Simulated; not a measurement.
# WS₂: electron bands

A single layer of WS₂ with a hexagonal cell, 3.1 Å from its lowest to its highest nuclei, with a = 3.145 Å in the plane. These bands were computed with PBEsol (a plane-wave cutoff of 420 eV and 10 × 10 × 1 k-points). Zero is the top of the valence band.

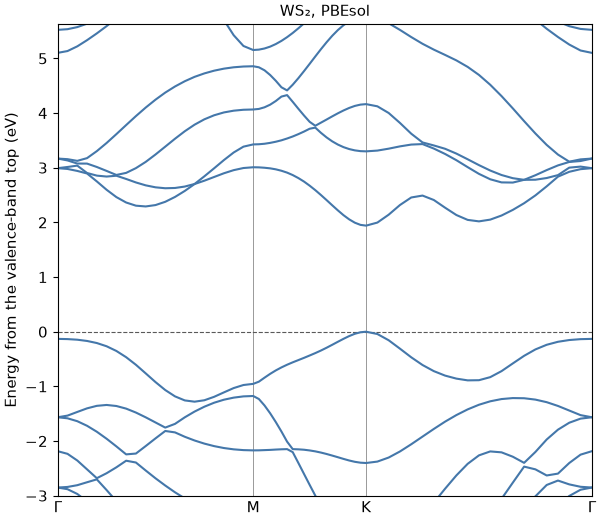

## Read from the plot

1. Where on the path does the valence band peak?
2. Where does the lowest empty state lie?
3. Is the gap on this path direct, and how large is it?

## Answers

1. At K.
2. At K.
3. Direct, 1.94 eV.

PBEsol as a rule gives too small a gap, so the measured one is probably larger. Spin–orbit coupling is left out.

The run (SCF, optical response and bands, PBEsol, WS2, 3 atoms, k-mesh 10×10×1, cutoff 420 eV, dense mesh 21×21×1) took 24 s on 4 threads of Intel Xeon Platinum 8259CL at 2.50GHz (Skylake/Cascade Lake), shared host.
